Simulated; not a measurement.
# Cl_C in SiC (P6_3mc), charge +1, part 2 of 2

Aim: the structure, spin and electronic states of Cl_C in SiC (P6_3mc) with charge +1. The model is a cell of 108 host atoms with 1 C taken out and 1 Cl put in.

Plane-wave PAW DFT, r2SCAN; relaxation and single points of a defect supercell at fixed charge in a uniform background.

So far: The structure; Relaxing the atoms, r2SCAN.

## Step 3: Single point on the relaxed structure

Level of this step: plane-wave PAW DFT, r2SCAN; single point of a charged defect supercell on the structure relaxed with r2SCAN; PAW set soft_1.

The relaxed structure is kept and the sampling changed to a 2×2×2 shifted mesh. This run also reports how far each state near the gap is spread, and the spin density at the nuclei.

The sampling is now a 2×2×2 shifted mesh.

The input, qp1_M2.point/input.yaml:

```yaml
crystal:
  checkpoint: "../qp1_M2.relax.run"
  host: checkpoint
total_charge: 1
basis:
  ecutwfc: 500
  xc_grid: 2
hamiltonian:
  xc: r2scan
  pseudopotentials: { kind: paw, paw: { folder: soft_1 } }
kpoints:
  mp_grid: { grid: [2, 2, 2], shift: [0.5, 0.5, 0.5] }
magnetization:
  spin_polarized: true
  initial_magnetization: 2
  spin_locking: { lock_magnetization: hard }
scf:
  occupations: { method: fermi_dirac, width: 0.01 }
  max_iter: 60
output:
  forces: true
  eigenvalues: true
  charged_corrections:
    epsilon: [7.09, 7.09, 7.35]
    static_epsilon: [10.43, 10.43, 10.95]
    defect_position: [0.555556, 0.444444, 0.541528]
  eigenstates: { localisation: true }
  populations: true
  efg: {}
  band_densities: [{ bands: [v1, v1] }, { bands: [c1, c1] }]
  write_density: true
  write_potential: true
  volumetric_format: npy
  elf: true
checkpoint:
  read: "../qp1_M2.relax.run"
  write: "../qp1_M2.point.run"
  compress: false
  write_wavefunctions: false
  write_every: 100000
```

The run is started by

```console
> dft run input.yaml --threads 4 --pin off --max-ram 15073MiB --backend cpu --events-out ev --progress --plain --runs-dir out
```

Numbers of over 12 decimals in the logs are rounded to 6 here.

Output:

```text
[...]
crystal.checkpoint: the structure is that of <dir>, a `relax` run, at its step 15: its result, under r2scan at a charge of 1 e; 108 atoms read, 0 with a starting moment; crystal.structure_sha256 for this input is
[...]
Crystal: 108 atoms, lattice volume = 1116.095 Å³
Basis set: ecut = 500 eV, 28399 PW (Γ), exchange–correlation on 144×144×240 points (8 copies of the dense FFT grid, shifted against one another)
Bands: 326, of which v1, the nominal top of the filled ones, is band 217 counted from 1 (216 counted from 0)
Symmetry: 1 space group operations
[...]
k-points: 4 of 8 (time reversal used)
[...]
Stability of the state it starts from, as read at its close in the collinear treatment: not read, because the mixer in use, unlike msr1, does not test its closes by its own steps (another_mixer); its run was given moments
Starting moments: Σ|m| = 2 μB on 108 of 108 sites; this step starts from the density that it was given
[...]
SCF iter  11: F=-48968.749446 eV  HF=-48968.749446 eV  |F-HF|=1.56e-9  |Δ(HF+E_count)|=   2.66e-9  Δρ=6.71e-7 (↑6.71e-7 ↓6.30e-7)  dr2=1.58e-8  dr2_τ=5.69e-11  dr2_m=2.37e-10  M=2.000 μB ∫|m|=2.184 μB  ethr=9.10e-12  ⟨swp⟩=7.5  Hψ=12632  notcnv=0
SCF 1 converged in 11 iterations: F = -48968.749446 eV  dr2 = 1.58e-8
[...]
this state was not tested for a lower state beside it, because the mixer in use, unlike msr1, does not test its closes by its own steps (another_mixer; see scf.mixing.algorithm and scf.lower_state_search)
SCF converged after 11 iterations
Magnetization: 2.0000 μB (218.0000 up, 216.0000 down)
Absolute magnetization: 2.1891 μB (∫|ρ↑−ρ↓|, with the PAW one-centre terms)
[...]
Per-site moments (μB) at R_I (Å): [(0.0017101, 0.773992), (0.000842207, 0.769475), (0.00521896, 0.771649), [... 105 left out ...]
Free energy (F): -48968.749446 eV
[...]
Internal energy: -48968.749446 eV  (E = F + TS)
E sigma→0 (E₀):  -48968.749446 eV
Fermi energy:    11.706119 (↑ 11.909393, ↓ 10.625506) eV
[...]
--- Forces (eV/Å), atoms counted from 1 ---
  atom   1  Si     0.02682046    -0.00415620     0.04590556
  atom   2  Si    -0.03218543    -0.00177902     0.04880221
  [... 8 atoms left out ...]
  atom  11  C     -0.09149384     0.09177383    -0.09762799
  [... 35 atoms left out ...]
  atom  47  C      0.04175440     0.01814799    -0.05452113
  [... 3 atoms left out ...]
  atom  51  Si     0.03795576    -0.00915707     0.18690869
  [... 1 atom left out ...]
  atom  53  Si     0.00602119    -0.01830004     0.02245706
  [... 5 atoms left out ...]
  atom  59  Cl     0.10745570    -0.06545924     0.07364018
  [... 11 atoms left out ...]
  atom  71  C     -0.07423974    -0.02861459    -0.06069395
  [... 17 atoms left out ...]
  atom  89  Si     0.08345902    -0.06888782     0.02305367
  [... 5 atoms left out ...]
  atom  95  C      0.01904002    -0.05373678    -0.08543129
  [... 5 atoms left out ...]
  atom 101  Si     0.02144588     0.01580697     0.01063443
  [... 5 atoms left out ...]
  atom 107  C     -0.12846280     0.03237964    -0.09776061
  [... 1 atom left out ...]
  max |Σ_I F_I| component: 1.60e-2 eV/Å
--- PAW observables at the nuclei: V_zz in 10²¹ V/m², potentials from the cell's mean, atoms counted from 1 ---
  [... 20 lines on atoms farther from the defect left out ...]
  atom  11  C  V_zz =    +0.457040   η = 0.8197   by run symmetry: allowed
            electrostatic potential = -418.245820 V   contact ρ = 865.611056 e/Å³   contact ρ_s (e/Å³): all electrons +0.068964, valence +0.065938
  [... 70 lines on atoms farther from the defect left out ...]
  atom  47  C  V_zz =    +0.472694   η = 0.3446   by run symmetry: allowed
[...]
atom  51  Si V_zz =    +6.766203   η = 0.0186   by run symmetry: allowed
[...]
atom  53  Si V_zz =   +11.495648   η = 0.0478   by run symmetry: allowed
[...]
atom  59  Cl V_zz =    -7.600016   η = 0.7192   by run symmetry: allowed
[...]
atom  71  C  V_zz =    +0.440556   η = 0.0560   by run symmetry: allowed
[...]
atom  89  Si V_zz =    +5.085918   η = 0.0396   by run symmetry: allowed
[...]
atom  95  C  V_zz =    +0.477938   η = 0.3616   by run symmetry: allowed
[...]
atom 101  Si V_zz =   +11.480936   η = 0.0476   by run symmetry: allowed
[...]
atom 107  C  V_zz =    +0.451175   η = 0.8391   by run symmetry: allowed
[...]
F Makov-Payne    = n/a  (the rows are of the electrons' constant alone; dft place-levels tells what screens the charge)
[...]
--- Band table (eV; the first three rows and the last of 8) ---
[...]
[... further k-points left out ...]
--- Löwdin populations: 108 sites ---
  site symbol       q [e]    m [muB]
     0     Si      2.9249     0.0073
     1     Si      2.9269     0.0026
  [... 8 atoms left out ...]
    10      C      4.9688     0.0061
  [... 35 atoms left out ...]
    46      C      4.9716     0.0357
  [... 3 atoms left out ...]
    50     Si      3.0751     0.3362
  [... 1 atom left out ...]
    52     Si      2.9333     0.0390
  [... 5 atoms left out ...]
    58     Cl      6.9229     0.0460
  [... 11 atoms left out ...]
    70      C      4.9794     0.0317
  [... 17 atoms left out ...]
    88     Si      3.1223     0.4151
  [... 5 atoms left out ...]
    94      C      4.9716     0.0364
  [... 5 atoms left out ...]
   100     Si      2.9333     0.0386
  [... 5 atoms left out ...]
   106      C      4.9689     0.0062
  [... 1 atom left out ...]
  spilling = 0.010665 (of n_electrons = 434.000000)
--- Band densities, each state counted as filled ---
  window                                       electrons  max residual (eV)  cut levels
  bands: [v1, v1]                    1.000000 + 1.000000             1.6e-4           0
  bands: [c1, c1]                    1.000000 + 1.000000             1.5e-4           0
```

The job ended after 3.4 min (4 threads of Intel Xeon 6975P-C (Granite Rapids), shared host; peak memory 9.2 GiB; 13 min of CPU time).

Under r2SCAN at a 2×2×2 shifted mesh the largest force component on this structure is 0.19 eV/Å, so it isn't at rest in these settings.

From eigenstates.tsv, first k-point; energies on the run's zero. The participation number counts the atoms that a state is spread over, of 108; bands count from 0.

```csv
spin,band,energy (eV),occupation,participation,largest share on,share
down,210,8.795,1.00,60.7,C72,0.03
down,211,8.843,1.00,65.8,C94,0.03
down,212,8.978,1.00,73.5,C103,0.03
down,213,9.030,1.00,69.8,C84,0.03
down,214,9.121,1.00,64.4,C43,0.03
down,215,9.237,1.00,67.4,C24,0.03
down,216,11.872,0.00,45.1,Si51,0.07
down,217,12.293,0.00,77.0,Si89,0.05
down,218,12.532,0.00,73.4,Si64,0.02
down,219,12.628,0.00,86.1,Si89,0.02
down,220,12.775,0.00,76.9,Si101,0.04
up,212,8.965,1.00,73.7,C103,0.03
up,213,9.017,1.00,69.2,C84,0.03
up,214,9.107,1.00,64.1,C43,0.03
up,215,9.226,1.00,66.4,C24,0.03
up,216,11.021,1.00,19.4,Si89,0.18
up,217,11.656,1.00,26.7,Si51,0.13
up,218,12.417,0.00,80.9,Si51,0.05
up,219,12.464,0.00,78.4,Si40,0.02
up,220,12.624,0.00,83.7,Si101,0.04
up,221,12.727,0.00,76.1,Si53,0.04
up,222,12.959,0.00,49.7,Si53,0.08
```

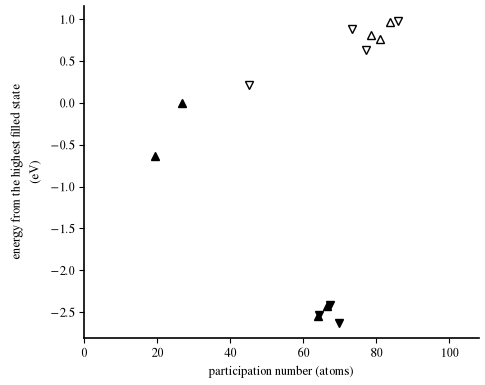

States next to the filling edge at the first k-point: energy against spread. Filled marks are occupied, open marks empty; triangles up and down are the spins.

Under r2SCAN at the first k-point of a 2×2×2 shifted mesh, the highest filled state is spin up, spread over 27 of 108 atoms, and the lowest empty one, 0.22 eV above it, is spin down, spread over 45 of 108 atoms.

Valence electrons by atom (Löwdin), nearest atoms first, with the excess over far atoms of the same element, which can also hold differences between inequivalent host sites (the log counts sites from 0):

```csv
atom,distance from the centre (Å),electrons,excess
Cl59,0.03,6.923,-
Si101,2.21,2.933,0.000
Si53,2.22,2.933,0.000
Si51,2.46,3.075,0.142
Si89,2.47,3.122,0.189
C107,3.09,4.969,-0.007
C11,3.09,4.969,-0.007
C95,3.09,4.972,-0.004
```

The largest moments in the atoms' spheres: Si89 0.08, Si51 0.07, Cl59 0.03, C95 0.02, C47 0.02, C83 0.02 μB.

Isotropic hyperfine couplings from the contact spin densities (Fermi contact term with core polarisation, no dipolar part), the largest:

```csv
atom,isotope,distance from the centre (Å),contact spin density (e/Å³),A (MHz)
Si89,29Si,2.47,1.31,-86.3
Si51,29Si,2.46,1.05,-68.9
Cl59,35Cl,0.03,1.90,61.8
Si50,29Si,3.15,0.467,-30.7
C23,13C,3.11,0.275,22.9
C71,13C,3.10,0.271,22.6
C95,13C,3.09,0.238,19.8
C47,13C,3.10,0.236,19.6
C83,13C,5.32,0.207,17.2
Si14,29Si,4.45,0.244,-16.1
```

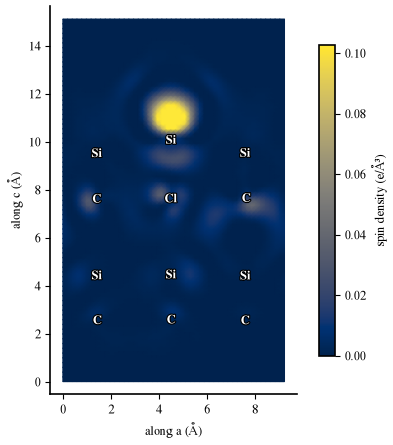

Spin density in the ac plane at fractional y = 0.444, through the centre, with atoms of Si and C and Cl within 0.45 Å of it.

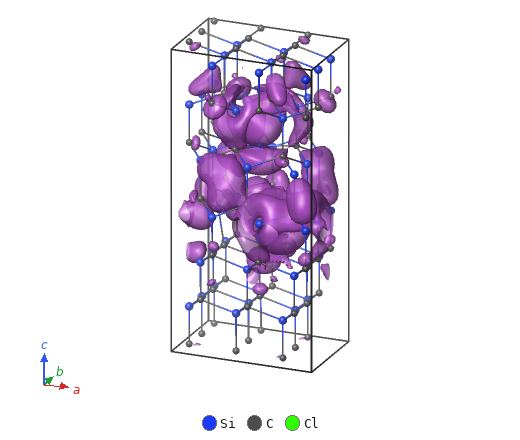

Surface of spin density = 0.0043 e/Å³, which holds about 70 % of the integral of its size. Bonds to atoms that aren't drawn are left out.

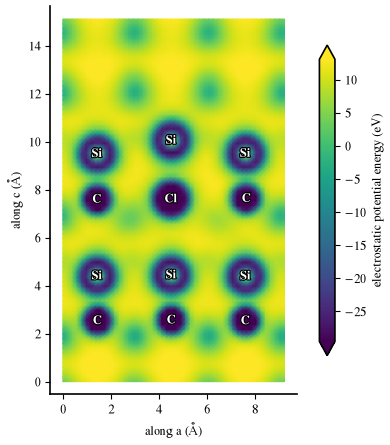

Electrostatic potential energy in the ac plane at fractional y = 0.444, through the centre, with atoms of Si and C and Cl within 0.45 Å of it. With pseudopotentials it is smooth inside the atoms' cores, unlike the true potential.

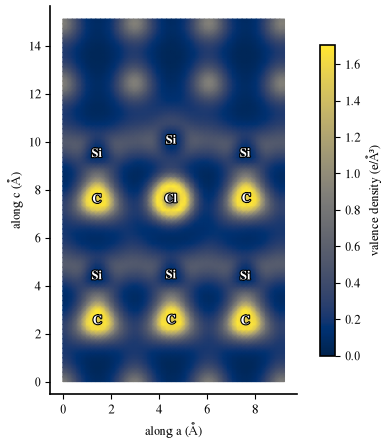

Valence density in the ac plane at fractional y = 0.444, through the centre, with atoms of Si and C and Cl within 0.45 Å of it. It is the smooth field of the valence electrons, not physical close to the nuclei.

From the caveats of place-levels on the r2SCAN run of this state at a 2×2×2 shifted mesh, each cut to its opening words:

- charge +1 (2 μB): it parts from the run at its places by a charge that spreads by about 2.5 Å along one vector (1.4 Å or more is wide), by its potential at epsilon [7.09, 7.09, [...]
- charge +1 (2 μB): its alignment with the host at atomic sites is doubtful: the mean over the far sites moves by -0.0513 eV from their farther parts to their nearer, more than [...]
- charge +1 (2 μB): its sublattices stand up to 0.0329 Å off the host's, which by the two runs' forces adds about +0.01 eV to its energy against the host's, and moves the band [...]
- charge +1 (2 μB): flagged: stability check not made

## Step 4: Summary of results

```json
{
  "charge": "+1",
  "total moment": "2.00 μB, locked in the input",
  "energy over the lowest state of this charge, uncorrected": "0.21 eV",
  "energy gained in the first finished relaxation of this state as set up": "10.43 eV, from the randomly displaced start",
  "largest displacement from the ideal sites": "0.58 Å",
  "neighbours of Cl59": "Si 2.21, Si 2.22, Si 2.44, Si 2.49, C 3.09, C 3.09, C 3.09, C 3.09, C 3.10, C 3.11, C 3.11, C 3.12, C 3.13, C 3.13 Å",
  "correction by place-levels, image charge and alignment (r2SCAN)": "0.30 eV",
  "move of Cl59 off its site": "0.02 Å",
  "highest filled state at the first k-point": "spin up, spread over 27 of 108 atoms",
  "lowest empty state at the first k-point": "0.22 eV above it, spin down, spread over 45 of 108 atoms"
}
```

In words: At charge +1 the cell relaxes by 10.43 eV from its start (a figure that depends in part on that start) in its first finished relaxation; after the last one (r2SCAN) atoms stand up to 0.58 Å from the ideal sites; at the first k-point the highest filled state is spread over 27 of 108 atoms and the lowest empty one lies 0.22 eV above it. place-levels (r2SCAN) holds charge +1 at 0 μB (lowest) and 2 μB (0.22 eV over the lowest), and puts (+2/+1) at 1.62 eV and (+1/0) at 2.24 eV above the valence top, with a gap of 2.37 eV. Another run of this charge, with another spin or start, lies 0.21 eV lower under r2SCAN at a 2×2×2 shifted mesh, so this is not the ground state. The energy fell by 10.433 eV from the randomly displaced start; against the sites as typed, Si89 ends farthest off, by 0.58 Å, once the mean shift is taken out. What this leaves open: r2SCAN makes the gap too small and tends to spread out bound carriers; force components of up to 0.19 eV/Å remain in a run at the final settings.

[Logs are printed without paths, hosts, clocks, repeated set-up lines and the standing remarks that a program may print on its own settings, such as how far it seeks lower states.]

[Hosts, paths, dates, database ids (printed as entryN), source tags and the programs' standing remarks are cut or masked in the printed files.]

[A defect's name tells the site on which it was built; relaxed atoms can leave that site.]

[For some hosts the program warned that the k-mesh of the response run may be too coarse for force constants and the static dielectric constant; such warnings are not shown here.]
